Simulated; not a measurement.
# SbAs: structure and electronic properties

This session takes SbAs and sets out to find the equilibrium cell and compute bands, density of states and charges.

Method: DFT r2SCAN+D3(BJ), scalar-relativistic, plane waves, PAW.

**What was measured.**

From “Antimony arsenide: Chemical ordering in the compound SbAs”, 2012, arxiv:1210.1986, for a bulk crystal of SbAs at 300 K: lattice constant a 4.0655 ± 0.0007 Å; lattice constant c 10.889 ± 0.003 Å.

The results are compared with them further down.

## 1. The structure to begin with

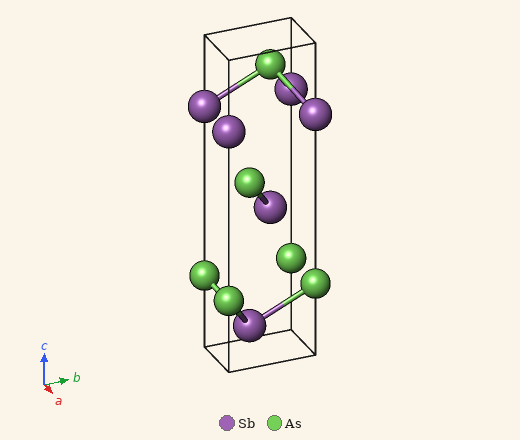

The starting structure, seen slightly off an axis (antimony purple, arsenic green). The cell drawn here is the conventional one.

Coordinates:

```cif
data_structure
_symmetry_space_group_name_H-M 'P 1'
_symmetry_Int_Tables_number 1
_cell_length_a 4.3957
_cell_length_b 4.3957
_cell_length_c 4.3957
_cell_angle_alpha 55.088
_cell_angle_beta 55.088
_cell_angle_gamma 55.088
_cell_volume 53.20
loop_
_atom_site_label
_atom_site_type_symbol
_atom_site_fract_x
_atom_site_fract_y
_atom_site_fract_z
_atom_site_occupancy
Sb1 Sb 0.22910 0.22910 0.22910 1
As1 As 0.77090 0.77090 0.77090 1
```

Source of the structure: the Materials Project (structure only).

## 2. A first look at the start

input.yaml

```yaml
crystal:
  lattice:
    - [2.0327141219, 1.1735880455, 3.7165943]
    - [-2.0327141219, 1.1735880455, 3.7165943]
    - [0.0, -2.3471760909, 3.7165943]
  atoms:
    - { symbol: Sb, position: [0.22909841, 0.22909841, 0.22909841] }
    - { symbol: As, position: [0.77089959, 0.77089959, 0.77089959] }
basis:
  ecutwfc: 500
kpoints:
  mp_grid: { grid: [6, 6, 6] }
hamiltonian:
  xc: r2scan
  dispersion: d3bj
scf:
  occupations: { method: gaussian, width: 0.1 }
output:
  forces: true
  stress: true
  eigenvalues: true
```

On the command line:

```bash
$ dft run input.yaml --threads 2 --pin off --max-ram 5120MiB --backend cpu --events-out ev --progress --plain --runs-dir out
```

Log, shortened:

```text
Warning: the engine holds no damping parameters fitted to this dispersion correction and functional, so the run takes those fitted to r2scan beside the three-body term, which d3bj leaves out (hamiltonian.dispersion, under Limitations)
Warning: RAYON_NUM_THREADS=2 ignored (pool sized by the plan → 2); use --threads N
[...]
Pseudopotentials: kind: paw
Pseudopotential: Sb, paw, valence charge 15, recommended cutoff 500 eV (meta_gga), Sb.paw
Pseudopotential: As, paw, valence charge 15, recommended cutoff 500 eV (meta_gga), As.paw
Functional definition: r2SCAN
[...]
Crystal: 2 atoms, lattice volume = 53.197 Å³
Basis set: ecut = 500 eV, 1333 PW (Γ), exchange–correlation on 144×144×144 points (64 copies of the dense FFT grid, shifted against one another)
[...]
SCF converged after 6 iterations
Free energy (F): -11364.144017 eV
[...]
E sigma→0 (E₀):  -11364.143222 eV
Entropy (-TS):   -0.001591 eV (-0.795 meV/atom)
Fermi energy:    9.800739 eV
[...]
--- Forces (eV/Å), atoms counted from 1 ---
  atom   1  Sb     0.00000000    -0.00000000    -0.11579108
  atom   2  As     0.00000000     0.00000000     0.11569579
[...]
--- Stress (GPa, compression-positive) ---
       -1.433710       0.000000       0.000000
       -0.000000      -1.433710      -0.000000
        0.000000      -0.000000      -1.701324
  P = ⅓ Tr σ = -1.5229 GPa (-15.229 kbar)
--- Band table (eV; the first three rows and the last of 32) ---
  k-point 0: bands = ["-26.9378", "-26.9378", "-26.9210", "-26.9210", "-26.9122", "-20.4785", "-20.4785", "-20.4410", "-20.4410", "-20.4309", "-4.4020", "4.2425", "7.3802", "7.8177", "7.8177", "11.8336", "12.7935", "12.7935", "16.3058"]
[...]
```

Run time: 8.7 s. Hardware: 2 threads of Intel Xeon at 2.50GHz (Skylake/Cascade Lake), shared host; peak memory 0.59 GiB.

Read-out: pressure -1.5 GPa, largest force 0.12 eV/Å, gap on this mesh none (metal). The gap decides the next run's mesh: 12×12×12 points.

(Part 1 of 3 ends here.)
